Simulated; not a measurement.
# Cost against accuracy in the optics of ZnH2S2 (model structure), part 2 of 2

Aim: to see which settings the spectrum of ZnH2S2 (model structure) depends on, and what each costs. The structure is a model built here, which may or may not match a known phase. It was built so: All Mn replaced by Zn and O replaced by S in the P-3m1 structure of MnH2O2.

DFT, PBE, plane-wave PAW, default files, scalar-relativistic, independent-particle optical response without local fields.

So far, electronic dielectric constant ε∞, mean over x, y and z (by symmetry where fewer were run): step 3 (spectrum, PBE, no local fields) 5.05; step 4 (static response, r2SCAN) 4.19.

### 8. Spin-orbit coupling

Does spin-orbit coupling matter here? It needs spinor wave functions, so it costs several times more.

This step: DFT, PBE, plane-wave PAW, default files, with spin-orbit coupling, independent-particle optical response without local fields.

File input.yaml:

```yaml
crystal:
  lattice:
    - [3.9024483996, 3.0e-09, 0.0]
    - [-1.9512242024, 3.3796194495, 0.0]
    - [0.0, 0.0, 6.2746544598]
  atoms:
    - { symbol: Zn, position: [0.0, 0.0, 0.0] }
    - { symbol: S, position: [0.6666666667, 0.3333333333, 0.8088451515] }
    - { symbol: S, position: [0.3333333333, 0.6666666667, 0.1911548485] }
    - { symbol: H, position: [0.6666666667, 0.3333333333, 0.5926165999] }
    - { symbol: H, position: [0.3333333333, 0.6666666667, 0.4073834001] }
kpoints:
  mp_grid: { grid: [7, 7, 4] }
scf:
  occupations: { method: fixed }
hamiltonian:
  xc: pbe
  pseudopotentials: { kind: paw_fr }
magnetization:
  noncollinear: true
  spin_orbit: true
output:
  optics:
    e_range: [0, 15]
    de: 0.05
    sigma: 0.1
    nscf_kmesh: { grid: [7, 7, 4] }
    bands: { spectra_wanted_up_to: 15 }
```

Launch:

```
$ dft run input.yaml --threads 2 --pin off --max-ram 5120MiB --backend cpu --events-out ev --progress --plain --runs-dir out
```

Numbers of over 12 decimals in the logs are rounded to 6 here.

The log of the run:

```text
[...]
Crystal: 5 atoms, lattice volume = 82.755 Å³
Basis set: ecut = 420 eV, 1641 PW (Γ)
Bands: 36, of which v1, the nominal top of the filled ones, is band 26 counted from 1 (25 counted from 0)
[...]
k-points: 28 of 196
[...]
SCF 1 converged in 13 iterations: F = -5156.255453 eV  dr2 = 5.63e-12
[...]
SCF converged after 13 iterations
Magnetization: |M| = 0.0000 μB,  M = (+0.0000, +0.0000, +0.0000) μB
[...]
Free energy (F): -5156.255453 eV
[...]
Fermi energy:    3.092580 eV
[...]
(head of the table of spectra)
# eps_inf(xx yy zz) = 5.155238 5.155238 4.842487
# eps_inf_bands = all
# eps_inf_summed_bands(xx yy zz) = 5.105738 5.105738 4.798058
# eps_inf_completed(xx yy zz) = 5.155238 5.155238 4.842487
# k_sum = mesh_cells
# eps2_relative_error = 0.0006
# eps_inf_relative_error = 0.0038
# f_sum_n_eff(xx yy zz) = 14.559440 14.559440 15.087676 of n_electrons = 26.000000
# f_sum_n_eff_momentum_only(xx yy zz) = 17.446056 17.446056 18.092524
# n_bands = 79
# n_bands_set_by = photon_energy
# valid_up_to_ev = 21.899011
# evaluated_top_ev = 39.100000
# all_electron_strengths = true
# band_completion = completed
# lanczos_steps = 8
# wanted_up_to_ev = 15.000000
# change_inside_cells = 0.0002 (estimated)
```

Wall time 9.7 min (2 threads of Arm Neoverse V1, shared host); peak memory 1.4 GiB.

Read-outs, printed or worked out from the files:

| Item | Value |
| --- | --- |
| electronic dielectric constant ε∞, mean over x, y and z (by symmetry where fewer were run) | 5.051 |
| absorption onset, first axis (α over 10⁴ cm⁻¹, or the direct gap if that lies higher) | 2.651 eV |
| main peak of Im epsilon, first axis | 5.143 eV |
| photocurrent from vertical transitions in a film 500 nm thick on a perfect mirror (two passes), AM1.5G, no front reflection, all carriers collected | 4.361 mA/cm² |
| least direct gap on the mesh | 2.634 eV |
| bands summed | 79 |
| spectra valid up to | 21.90 eV |
| program's estimate of the k-sum error in Im epsilon | 0.06 % |
| electrons in the f-sum | 14.56 |

The runs together, line E ∥ x or y. Table of Im ε, E ∥ x or y by photon energy; read off at these points:

| photon energy (eV) | base run | spin-orbit coupling |
| --- | --- | --- |
| 2.0 | 0 | 0 |
| 4.0 | 3.39 | 3.40 |
| 5.2 | 13.0 | 13.0 |
| 6.0 | 4.66 | 4.66 |
| 7.0 | 6.76 | 6.70 |
| 8.0 | 3.70 | 3.69 |
| 10.0 | 2.93 | 2.92 |
| 12.0 | 1.65 | 1.66 |
| 14.0 | 0.892 | 0.901 |
| 16.0 | 0.594 | - |
| 18.0 | 0.437 | - |
| 20.0 | 0.285 | - |
| 22.0 | 0.192 | - |
| 24.0 | 0.135 | - |
| 26.0 | 0.114 | - |
| 28.0 | 0.0871 | - |
| 30.0 | 0.0790 | - |

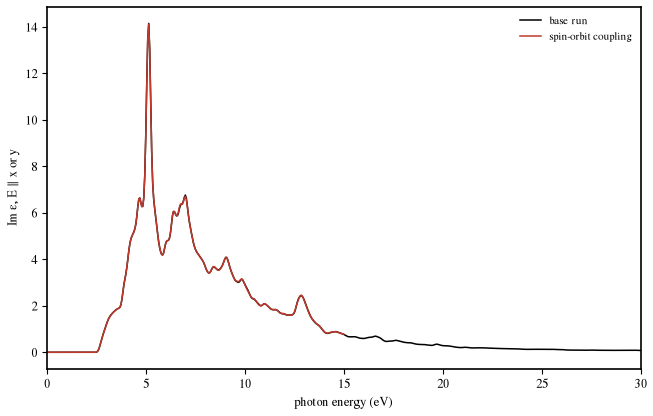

Im ε, E ∥ x or y, plotted against photon energy.

ε∞ stays at 5.05, the least direct gap goes from 2.65 to 2.63 eV, the onset stays at 2.65 eV and the main peak stays at 5.14 eV, at 5.9 times the base run's time.

### 9. Cost and result

Missteps, static runs and runs along another axis are left out of this table.

Times are for 2 threads of Arm Neoverse V1, shared host. The series side by side:

| no. | run | electronic dielectric constant ε∞, mean over x, y and z (by symmetry where fewer were run) | least direct gap on the mesh (eV) | absorption onset, first axis (α over 10⁴ cm⁻¹, or the direct gap if that lies higher) (eV) | main peak of Im epsilon, first axis (eV) | time | memory (GiB) |
| --- | --- | --- | --- | --- | --- | --- | --- |
| 1 | spectrum | 5.050 | 2.651 | 2.654 | 5.144 | 99 s | 0.75 |
| 2 | cutoff, 700 eV | 5.050 | 2.652 | 2.655 | 5.144 | 2.1 min | 0.94 |
| 3 | functional r2SCAN | 4.544 | 3.234 | 3.234 | 5.628 | 2.3 min | 0.97 |
| 4 | spin-orbit coupling | 5.051 | 2.634 | 2.651 | 5.143 | 9.7 min | 1.4 |

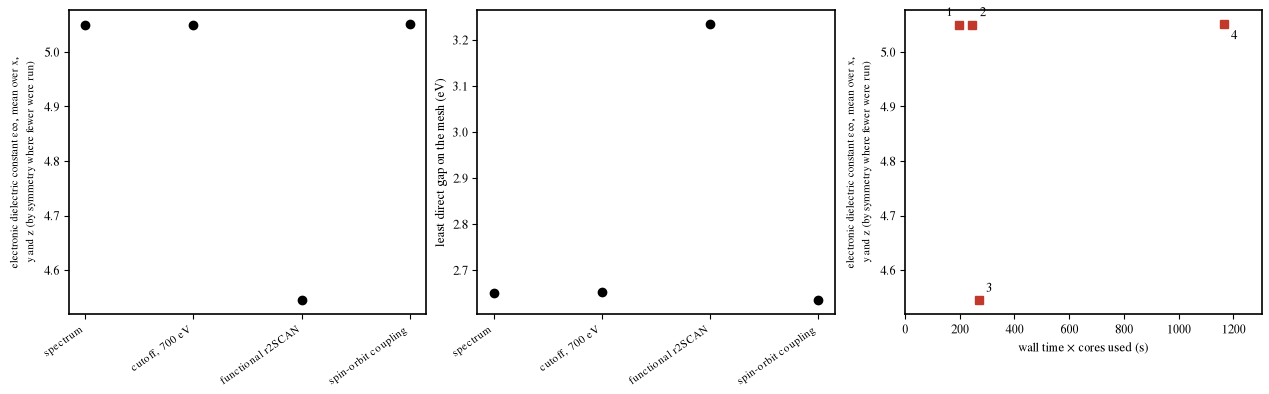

The series as plots; the last panel sets the first result against cost, with the runs numbered as in the table.

### 10. What came out

| Property | Result |
| --- | --- |
| electronic dielectric constant ε∞, mean over x, y and z (by symmetry where fewer were run) (independent particles) | 5.05 |
| absorption onset, first axis (α over 10⁴ cm⁻¹, or the direct gap if that lies higher) | 2.65 eV |
| main peak of Im epsilon, first axis | 5.14 eV |
| centre of weight of the strongest loss peak in the window, first axis | 18.4 eV |
| photocurrent from vertical transitions in a film 500 nm thick on a perfect mirror (two passes), AM1.5G, no front reflection, all carriers collected | 4.26 mA/cm² |
| electronic dielectric constant ε∞, mean over x, y and z (by symmetry where fewer were run) (static response, r2SCAN) | 4.19 |

What this shows: ε∞, missteps apart, moves most in “functional r2SCAN” (-10 %). It changes by under 1 % in “spin-orbit coupling” and “cutoff, 700 eV”. Absorption passes 10⁴ cm⁻¹ from the direct gap on, 2.65 eV, inside the visible range. Across the runs of step 9 the electronic dielectric constant ε∞, mean over x, y and z (by symmetry where fewer were run) runs from 4.54 (functional r2SCAN) to 5.05 (spin-orbit coupling), while the wall time spans a factor of 5.9. In the base spectrum excitons and phonon-assisted transitions are missing, and so are local fields; PBE gaps are as a rule too small, which pulls the onset down and ε∞ up. In the base run ε includes the program's bounded estimate of what the bands above those summed add. The cell grew by 28 % in the relaxation, which can come from the guessed start or, where layers or molecules are weakly bound, from the missing dispersion term; a larger cell lowers ε.

[Logs are printed without paths, hosts, clocks, repeated set-up lines and the standing remarks that a program may print on its own settings, such as how far it seeks lower states.]

[Hosts, paths, dates, database ids (printed as entryN), source tags and the programs' standing remarks are cut or masked in the printed files.]
